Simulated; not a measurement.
# Li2Si2O5 (Ccc2): the host for defect calculations, part 3 of 3

Aim: the runs on the perfect crystal Li2Si2O5 (Ccc2) that a defect calculation needs first.

Plane-wave PAW DFT, LDA; relaxation of the host's cell and atoms (the session's first sound run).

So far: The structure; Host cell relaxation; Primitive cell on a dense mesh; Self-consistent run; Defect free supercell relaxed from its symmetric sites.

### Step 6. Defect free supercell relaxed from displaced atoms

This step: plane-wave PAW DFT, LDA; relaxation of the defect-free supercell from random displacements, a test of the host's stability.

The input, pristine.rattled/input.yaml:

```yaml
crystal:
  lattice:
    - [0.0, 0.0, 9.4501127542]
    - [-11.4688071595, 0.0, 0.0]
    - [2.8672017899, -7.2513200368, 0.0]
  atoms:
    - { symbol: Li, position: [0.2022969629, 0.0473359356, 0.886336989] }
    - { symbol: Li, position: [0.4522969629, 0.1041674411, 0.113663011] }
    - { symbol: Li, position: [0.4522969629, 0.3958325589, 0.886336989] }
    - { symbol: Li, position: [0.2022969629, 0.4526640644, 0.113663011] }
    - { symbol: Si, position: [0.4527658838, 0.0980383698, 0.7057411357] }
    - { symbol: Si, position: [0.4527658838, 0.4019616302, 0.2942588643] }
    - { symbol: Si, position: [0.2027658837, 0.2548321981, 0.7057411357] }
    - { symbol: Si, position: [0.2027658837, 0.2451678019, 0.2942588643] }
    - { symbol: O, position: [0.2522161072, 0.3815550008, 0.8595060241] }
    - { symbol: O, position: [0.0022161072, 0.4518019888, 0.1404939759] }
    - { symbol: O, position: [0.2328221634, 0.25, 0.5] }
    - { symbol: O, position: [0.2522161072, 0.1184449992, 0.1404939759] }
    - { symbol: O, position: [0.4828221634, 0.0, 0.5] }
    - { symbol: O, position: [0.0331436344, 0.2693377124, 0.2726119589] }
    - { symbol: O, position: [0.2831436344, 0.133031733, 0.7273880411] }
    - { symbol: O, position: [0.2831436344, 0.366968267, 0.2726119589] }
    - { symbol: O, position: [0.0331436344, 0.2306622876, 0.7273880411] }
    - { symbol: O, position: [0.0022161072, 0.0481980112, 0.8595060241] }
    - { symbol: Li, position: [0.2022969629, 0.5473359356, 0.886336989] }
    - { symbol: Li, position: [0.4522969629, 0.6041674411, 0.113663011] }
    - { symbol: Li, position: [0.4522969629, 0.8958325589, 0.886336989] }
    - { symbol: Li, position: [0.2022969629, 0.9526640644, 0.113663011] }
    - { symbol: Si, position: [0.4527658838, 0.5980383698, 0.7057411357] }
    - { symbol: Si, position: [0.4527658838, 0.9019616302, 0.2942588643] }
    - { symbol: Si, position: [0.2027658837, 0.7548321981, 0.7057411357] }
    - { symbol: Si, position: [0.2027658837, 0.7451678019, 0.2942588643] }
    - { symbol: O, position: [0.2522161072, 0.8815550008, 0.8595060241] }
    - { symbol: O, position: [0.0022161072, 0.9518019888, 0.1404939759] }
    - { symbol: O, position: [0.2328221634, 0.75, 0.5] }
    - { symbol: O, position: [0.2522161072, 0.6184449992, 0.1404939759] }
    - { symbol: O, position: [0.4828221634, 0.5, 0.5] }
    - { symbol: O, position: [0.0331436344, 0.7693377124, 0.2726119589] }
    - { symbol: O, position: [0.2831436344, 0.633031733, 0.7273880411] }
    - { symbol: O, position: [0.2831436344, 0.866968267, 0.2726119589] }
    - { symbol: O, position: [0.0331436344, 0.7306622876, 0.7273880411] }
    - { symbol: O, position: [0.0022161072, 0.5481980112, 0.8595060241] }
    - { symbol: Li, position: [0.7022969629, 0.0473359356, 0.886336989] }
    - { symbol: Li, position: [0.9522969629, 0.1041674411, 0.113663011] }
    - { symbol: Li, position: [0.9522969629, 0.3958325589, 0.886336989] }
    - { symbol: Li, position: [0.7022969629, 0.4526640644, 0.113663011] }
    - { symbol: Si, position: [0.9527658838, 0.0980383698, 0.7057411357] }
    - { symbol: Si, position: [0.9527658838, 0.4019616302, 0.2942588643] }
    - { symbol: Si, position: [0.7027658837, 0.2548321981, 0.7057411357] }
    - { symbol: Si, position: [0.7027658837, 0.2451678019, 0.2942588643] }
    - { symbol: O, position: [0.7522161072, 0.3815550008, 0.8595060241] }
    - { symbol: O, position: [0.5022161072, 0.4518019888, 0.1404939759] }
    - { symbol: O, position: [0.7328221635, 0.25, 0.5] }
    - { symbol: O, position: [0.7522161072, 0.1184449992, 0.1404939759] }
    - { symbol: O, position: [0.9828221634, 0.0, 0.5] }
    - { symbol: O, position: [0.5331436344, 0.2693377124, 0.2726119589] }
    - { symbol: O, position: [0.7831436344, 0.133031733, 0.7273880411] }
    - { symbol: O, position: [0.7831436344, 0.366968267, 0.2726119589] }
    - { symbol: O, position: [0.5331436344, 0.2306622876, 0.7273880411] }
    - { symbol: O, position: [0.5022161072, 0.0481980112, 0.8595060241] }
    - { symbol: Li, position: [0.7022969629, 0.5473359356, 0.886336989] }
    - { symbol: Li, position: [0.9522969629, 0.6041674411, 0.113663011] }
    - { symbol: Li, position: [0.9522969629, 0.8958325589, 0.886336989] }
    - { symbol: Li, position: [0.7022969629, 0.9526640644, 0.113663011] }
    - { symbol: Si, position: [0.9527658838, 0.5980383698, 0.7057411357] }
    - { symbol: Si, position: [0.9527658838, 0.9019616302, 0.2942588643] }
    - { symbol: Si, position: [0.7027658837, 0.7548321981, 0.7057411357] }
    - { symbol: Si, position: [0.7027658837, 0.7451678019, 0.2942588643] }
    - { symbol: O, position: [0.7522161072, 0.8815550008, 0.8595060241] }
    - { symbol: O, position: [0.5022161072, 0.9518019888, 0.1404939759] }
    - { symbol: O, position: [0.7328221635, 0.75, 0.5] }
    - { symbol: O, position: [0.7522161072, 0.6184449992, 0.1404939759] }
    - { symbol: O, position: [0.9828221634, 0.5, 0.5] }
    - { symbol: O, position: [0.5331436344, 0.7693377124, 0.2726119589] }
    - { symbol: O, position: [0.7831436344, 0.633031733, 0.7273880411] }
    - { symbol: O, position: [0.7831436344, 0.866968267, 0.2726119589] }
    - { symbol: O, position: [0.5331436344, 0.7306622876, 0.7273880411] }
    - { symbol: O, position: [0.5022161072, 0.5481980112, 0.8595060241] }
basis:
  ecutwfc: 420
  xc_grid: 2
hamiltonian:
  xc: lda
kpoints:
  mp_grid: { grid: [1, 1, 1] }
scf:
  occupations: { method: fermi_dirac, width: 0.01 }
  max_iter: 80
output:
  forces: true
relax:
  f_tol: 0.01
  max_steps: 120
  random_displacement: { amplitude: 0.08, seed: 57 }
checkpoint:
  write: "../pristine.rattled.run"
  compress: false
  write_wavefunctions: false
  write_every: 100000
```

Launch:

```console
dft run input.yaml --threads 4 --pin off --max-ram 7536MiB --backend cpu --events-out ev --progress --plain --runs-dir out
```

Numbers of over 12 decimals in the logs are rounded to 6 here.

Output:

```text
[...]
Crystal: 72 atoms, lattice volume = 785.909 Å³
Basis set: ecut = 420 eV, 15371 PW (Γ), exchange–correlation on 128×160×108 points (8 copies of the dense FFT grid, shifted against one another)
Bands: 248, of which v1, the nominal top of the filled ones, is band 176 counted from 1 (175 counted from 0)
Symmetry: 1 space group operations
k-points: 1
[...]
SCF iter   1: F=—  HF=-35265.048896 eV  |F-HF|=—  |Δ(HF+E_count)|=         —  Δρ=1.41e-2  dr2=1.38e0  ethr=1.77e-3  ⟨swp⟩=6.0  Hψ=1107  notcnv=0  defer=34
[...]
SCF iter   8: F=-35264.570415 eV  HF=-35264.570415 eV  |F-HF|=4.45e-9  |Δ(HF+E_count)|=   1.07e-6  Δρ=5.47e-6  dr2=2.43e-7  ethr=7.10e-10  ⟨swp⟩=2.0  Hψ=735  notcnv=0
SCF 1 converged in 8 iterations: F = -35264.570415 eV  dr2 = 2.43e-7
[...]
relax step   1: F+E_penalty+E_count = -35264.57041511 eV  Δ(F+E_penalty+E_count) = +0.000e0 eV  max|allowed force component| = 7.642e0 eV/Å  Δτ_max = 0.0000 Å  (8 SCF iters, dr2 threshold 2.50e-6 eV, accepted)
[...]
relax step   2: F+E_penalty+E_count = -35267.51453877 eV  Δ(F+E_penalty+E_count) = -2.944e0 eV  max|allowed force component| = 4.193e0 eV/Å  Δτ_max = 0.0537 Å  (6 SCF iters, dr2 threshold 1.00e-4 eV, accepted)
relax step   3: F+E_penalty+E_count = -35269.64170142 eV  Δ(F+E_penalty+E_count) = -2.127e0 eV  max|allowed force component| = 1.358e-1 eV/Å  Δτ_max = 0.0910 Å  (7 SCF iters, dr2 threshold 1.00e-4 eV, accepted)
relax step   4: F+E_penalty+E_count = -35269.66808832 eV  Δ(F+E_penalty+E_count) = -2.639e-2 eV  max|allowed force component| = 5.787e-2 eV/Å  Δτ_max = 0.0433 Å  (7 SCF iters, dr2 threshold 1.15e-6 eV, accepted)
relax step   5: F+E_penalty+E_count = -35269.56813455 eV  Δ(F+E_penalty+E_count) = +9.995e-2 eV  max|allowed force component| = 2.404e-1 eV/Å  Δτ_max = 0.0710 Å  (8 SCF iters, dr2 threshold 2.09e-7 eV, rejected (line search))
relax step   6: F+E_penalty+E_count = -35269.66920744 eV  Δ(F+E_penalty+E_count) = -1.119e-3 eV  max|allowed force component| = 1.385e-2 eV/Å  Δτ_max = 0.0097 Å  (9 SCF iters, accepted)
SCF iter   1: F=—  HF=-35269.668742 eV  |F-HF|=—  |Δ(HF+E_count)|=         —  Δρ=3.49e-4  dr2=6.81e-4  ethr=1.71e-6  ⟨swp⟩=3.0  Hψ=464  notcnv=0  defer=66
[...]
SCF iter   6: F=-35269.669414 eV  HF=-35269.669414 eV  |F-HF|=7.69e-9  |Δ(HF+E_count)|=   5.54e-8  Δρ=2.29e-6  dr2=2.54e-8  ethr=2.84e-11  ⟨swp⟩=4.0  Hψ=708  notcnv=0
SCF 7 converged in 6 iterations: F = -35269.669414 eV  dr2 = 2.54e-8
relax step   7: F+E_penalty+E_count = -35269.66941378 eV  Δ(F+E_penalty+E_count) = -2.063e-4 eV  max|allowed force component| = 7.847e-3 eV/Å  Δτ_max = 0.0083 Å  (6 SCF iters, accepted)
SCF converged after 6 iterations
Free energy (F): -35269.669414 eV
[...]
Internal energy: -35269.669414 eV  (E = F + TS)
E sigma→0 (E₀):  -35269.669414 eV
Fermi energy:    5.286976 eV
[...]
--- Forces (eV/Å), atoms counted from 1 ---
  atom   1  Li     0.00004653     0.00080313    -0.00055494
  atom   2  Li    -0.00135900    -0.00113616     0.00085260
  atom   3  Li     0.00111286     0.00355117     0.00020149
  atom   4  Li     0.00072673     0.00046727    -0.00042207
  atom   5  Si    -0.00336656    -0.00091525     0.00022639
  atom   6  Si     0.00784683    -0.00307742     0.00539874
  atom   7  Si    -0.00210726    -0.00005607    -0.00302344
  atom   8  Si     0.00416427    -0.00523475    -0.00642531
  atom   9  O     -0.00075560    -0.00277574     0.00212863
  atom  10  O     -0.00087169    -0.00020778    -0.00027128
  atom  11  O     -0.00144360     0.00362349     0.00448888
  atom  12  O     -0.00075030     0.00074160     0.00292697
  atom  13  O      0.00085928     0.00036041    -0.00041161
  atom  14  O     -0.00019257    -0.00086076     0.00203054
  atom  15  O      0.00168581     0.00031007     0.00080990
  atom  16  O     -0.00263555     0.00236379    -0.00052696
  atom  17  O      0.00404373     0.00048447    -0.00138418
  atom  18  O     -0.00036794     0.00011408    -0.00059462
  atom  19  Li    -0.00026802     0.00203726     0.00109931
  atom  20  Li     0.00059233     0.00074168    -0.00045814
  atom  21  Li     0.00020505     0.00118662     0.00200331
  atom  22  Li    -0.00041223     0.00093777    -0.00084870
  atom  23  Si    -0.00104173    -0.00096947     0.00175374
  atom  24  Si     0.00012114     0.00062474     0.00245945
  atom  25  Si     0.00294541     0.00134663    -0.00082842
  atom  26  Si    -0.00126113    -0.00309701    -0.00460493
  atom  27  O      0.00032659    -0.00132925     0.00204594
  atom  28  O      0.00258197    -0.00176465    -0.00017632
  atom  29  O     -0.00067919     0.00171068     0.00124461
  atom  30  O     -0.00182663    -0.00179521     0.00070896
  atom  31  O     -0.00060519    -0.00043198    -0.00204716
  atom  32  O      0.00280354     0.00081666     0.00204652
  atom  33  O     -0.00321310    -0.00085815    -0.00282087
  atom  34  O      0.00094730     0.00075220    -0.00096032
  atom  35  O      0.00107221     0.00013781     0.00047400
  atom  36  O     -0.00178357    -0.00076083    -0.00024982
  atom  37  Li     0.00131089    -0.00175070     0.00046420
  atom  38  Li     0.00100458     0.00038282    -0.00161042
  atom  39  Li    -0.00085939     0.00013926    -0.00018190
  atom  40  Li     0.00089254    -0.00006610     0.00066400
[...]
atom  61  Si    -0.00263857    -0.00009405    -0.00186408
  atom  62  Si    -0.00107263    -0.00103224     0.00141790
  atom  63  O      0.00302487     0.00123405     0.00080201
  atom  64  O      0.00098807    -0.00173751    -0.00198255
  atom  65  O      0.00037474    -0.00020286     0.00223865
  atom  66  O     -0.00084727     0.00109461    -0.00050346
  atom  67  O     -0.00030908    -0.00166246    -0.00085387
  atom  68  O     -0.00154242     0.00112853    -0.00118501
  atom  69  O      0.00005906     0.00007869    -0.00189931
  atom  70  O      0.00096089    -0.00059923    -0.00093120
  atom  71  O      0.00139797     0.00002409    -0.00049343
  atom  72  O      0.00051708     0.00071928     0.00086092
  max |Σ_I F_I| component: 5.39e-5 eV/Å
--- Relaxed structure (7 steps of the walk, 6 accepted, 0 SCFs on fresh bases) ---
  F+E_penalty+E_count = -35269.66941378 eV   max|allowed force component| = 7.847e-3 eV/Å
  atoms:
    - { symbol: Li, position: [0.203112, 0.048117, 0.887239] }
    - { symbol: Li, position: [0.453079, 0.104215, 0.114634] }
    - { symbol: Li, position: [0.453022, 0.396290, 0.886195] }
    - { symbol: Li, position: [0.203098, 0.452394, 0.113562] }
    - { symbol: Si, position: [0.453523, 0.098638, 0.706182] }
    - { symbol: Si, position: [0.453524, 0.401895, 0.294588] }
    - { symbol: Si, position: [0.203641, 0.255233, 0.705991] }
    - { symbol: Si, position: [0.203679, 0.245255, 0.294751] }
    - { symbol: O, position: [0.252845, 0.382120, 0.859544] }
    - { symbol: O, position: [0.003184, 0.450669, 0.139875] }
    - { symbol: O, position: [0.234302, 0.250221, 0.500372] }
    - { symbol: O, position: [0.252886, 0.118367, 0.141200] }
    - { symbol: O, position: [0.482597, 0.000197, 0.500412] }
    - { symbol: O, position: [0.033985, 0.269501, 0.274060] }
    - { symbol: O, position: [0.283918, 0.133585, 0.728184] }
    - { symbol: O, position: [0.283928, 0.366949, 0.272677] }
    - { symbol: O, position: [0.033952, 0.230996, 0.726670] }
    - { symbol: O, position: [0.003197, 0.049847, 0.860940] }
    - { symbol: Li, position: [0.203082, 0.548065, 0.887198] }
    - { symbol: Li, position: [0.453105, 0.604195, 0.114573] }
    - { symbol: Li, position: [0.452998, 0.896328, 0.886261] }
    - { symbol: Li, position: [0.203091, 0.952439, 0.113648] }
    - { symbol: Si, position: [0.453520, 0.598677, 0.706177] }
    - { symbol: Si, position: [0.453533, 0.901829, 0.294589] }
    - { symbol: Si, position: [0.203652, 0.755281, 0.706015] }
    - { symbol: Si, position: [0.203700, 0.745191, 0.294722] }
    - { symbol: O, position: [0.252842, 0.882168, 0.859585] }
    - { symbol: O, position: [0.003157, 0.950750, 0.140032] }
    - { symbol: O, position: [0.234377, 0.750238, 0.500377] }
    - { symbol: O, position: [0.252917, 0.618302, 0.141170] }
    - { symbol: O, position: [0.482668, 0.500378, 0.500319] }
    - { symbol: O, position: [0.034008, 0.769451, 0.274017] }
    - { symbol: O, position: [0.283916, 0.633595, 0.728171] }
    - { symbol: O, position: [0.283938, 0.866873, 0.272550] }
    - { symbol: O, position: [0.033964, 0.731044, 0.726726] }
    - { symbol: O, position: [0.003184, 0.549762, 0.860779] }
    - { symbol: Li, position: [0.703082, 0.048122, 0.887173] }
    - { symbol: Li, position: [0.953055, 0.104271, 0.114650] }
    - { symbol: Li, position: [0.953072, 0.396237, 0.886140] }
    - { symbol: Li, position: [0.703125, 0.452370, 0.113543] }
    - { symbol: Si, position: [0.953500, 0.098619, 0.706225] }
    - { symbol: Si, position: [0.953514, 0.401868, 0.294572] }
    - { symbol: Si, position: [0.703678, 0.255257, 0.705984] }
    - { symbol: Si, position: [0.703650, 0.245242, 0.294790] }
    - { symbol: O, position: [0.752883, 0.382148, 0.859533] }
    - { symbol: O, position: [0.503217, 0.450586, 0.139793] }
    - { symbol: O, position: [0.734540, 0.250207, 0.500362] }
    - { symbol: O, position: [0.752819, 0.118375, 0.141153] }
    - { symbol: O, position: [0.982601, 0.000154, 0.500487] }
    - { symbol: O, position: [0.533956, 0.269526, 0.274275] }
    - { symbol: O, position: [0.783905, 0.133587, 0.728212] }
    - { symbol: O, position: [0.783916, 0.366901, 0.272591] }
    - { symbol: O, position: [0.533975, 0.230999, 0.726536] }
    - { symbol: O, position: [0.503187, 0.049875, 0.860924] }
    - { symbol: Li, position: [0.703084, 0.548073, 0.887241] }
    - { symbol: Li, position: [0.953060, 0.604188, 0.114515] }
    - { symbol: Li, position: [0.953080, 0.896322, 0.886229] }
    - { symbol: Li, position: [0.703153, 0.952414, 0.113591] }
    - { symbol: Si, position: [0.953499, 0.598664, 0.706191] }
    - { symbol: Si, position: [0.953520, 0.901824, 0.294625] }
    - { symbol: Si, position: [0.703664, 0.755303, 0.706078] }
    - { symbol: Si, position: [0.703658, 0.745196, 0.294785] }
    - { symbol: O, position: [0.752901, 0.882206, 0.859586] }
    - { symbol: O, position: [0.503224, 0.950682, 0.139949] }
    - { symbol: O, position: [0.734348, 0.750241, 0.500423] }
    - { symbol: O, position: [0.752886, 0.618310, 0.141242] }
    - { symbol: O, position: [0.982571, 0.500311, 0.500347] }
    - { symbol: O, position: [0.533975, 0.769443, 0.274093] }
    - { symbol: O, position: [0.783914, 0.633640, 0.728286] }
    - { symbol: O, position: [0.783925, 0.866855, 0.272571] }
    - { symbol: O, position: [0.533973, 0.731082, 0.726804] }
    - { symbol: O, position: [0.503160, 0.549795, 0.860806] }
```

The job ended after 22 s (4 threads of Intel Xeon Platinum 8488C (Sapphire Rapids), shared host; peak memory 0.91 GiB).

Step by step:

```
step  energy less that of the first step (eV)  largest force component (eV/Å)
   1                                   0.0000                          7.6420
   2                                  -2.9441                          4.1926
   3                                  -5.0713                          0.1358
   4                                  -5.0977                          0.0579
   5                                  -4.9977                          0.2404
   6                                  -5.0988                          0.0138
   7                                  -5.0990                          0.0078
```

Relaxation step 5 was tried and not accepted.

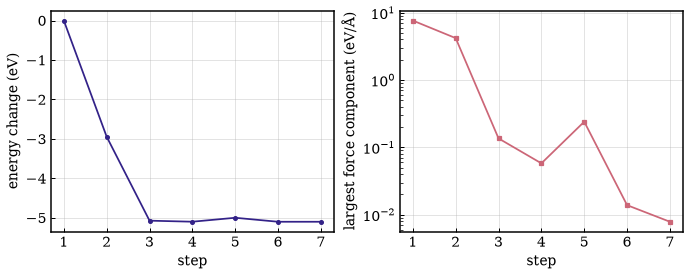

Energy and largest force along the relaxation.

The atoms that moved most (Å, from the sites as typed, ahead of the random displacement, the mean shift of all atoms taken out):

```
atom      dx      dy     dz  length
 O46   0.014   0.008  0.002   0.016
 O54  -0.013  -0.007  0.002   0.015
 O18  -0.013  -0.008  0.002   0.015
 O10   0.013   0.007  0.002   0.015
 O64   0.013   0.007  0.002   0.015
 O72  -0.013  -0.007  0.001   0.015
 O36  -0.013  -0.006  0.002   0.014
 O28   0.012   0.006  0.001   0.014
```

The relaxation ends 71 meV an atom lower than the displaced start, with a largest force component of 0.0078 eV/Å.

### Step 7. Summary of results

| Item | Value |
| --- | --- |
| primitive cell vectors, lengths | 7.798, 7.798, 4.725 Å |
| supercell relaxed in its symmetry less the displaced and relaxed one | 0.000 eV |
| energy an atom at the zone centre alone less that on the dense mesh | 0.002 eV |

What this shows: Step 2: From the first step to the last the energy fell by 0.043 eV, across changes of basis, and the largest move was 0.026 Å (O17 and 3 other atoms alike). Step 6: The energy fell by 5.099 eV from the randomly displaced start; against the sites as typed, O46 ends farthest off, by 0.02 Å, once the mean shift is taken out. The displaced cell ends within 0.01 eV of the symmetric one relaxed in its symmetry, so no lower structure shows in this supercell. All at zero temperature.

[Logs are printed without paths, hosts, clocks, repeated set-up lines and the standing remarks that a program may print on its own settings, such as how far it seeks lower states.]

[Hosts, paths, dates, database ids (printed as entryN), source tags and the programs' standing remarks are cut or masked in the printed files.]

[Runs of the host that timed out are not shown.]

[For some hosts the program warned that the k-mesh of the response run may be too coarse for force constants and the static dielectric constant; such warnings are not always shown.]
